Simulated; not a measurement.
# Magnetic order in a calculation of GdIr₂Si₂

GdIr₂Si₂ in the tetragonal space group I4/mmm. Collinear spins, PBE+U. Red arrows stand for moments up, blue ones for moments down; the arrows' direction in space is only a way to draw them. Other atoms are drawn small. Thin lines mark a cell that repeats in the calculation.

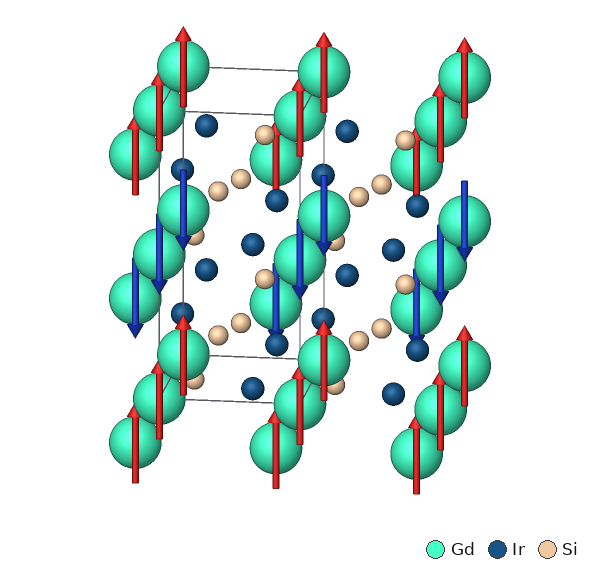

The Gd atoms carry 7.08 μB each, as the program attributes them to the atoms. Counted once each, as many moments point up as down, so the order is antiferromagnetic; the picture shows some atoms more than once. Seen from any one Gd atom, of the 4 Gd at 4.09 Å, 2 are parallel and 2 antiparallel; of the 12 Gd at 5.79 Å, 4 are parallel and 8 antiparallel. Whether this order is the lowest in energy takes runs of other orders to tell.

Run time: 43 s on 4 threads of Arm Neoverse V2, shared host (SCF, PBE+U, spin-polarised, GdSi2Ir2, 10 atoms, k-mesh 10×5×10, cutoff 420 eV).
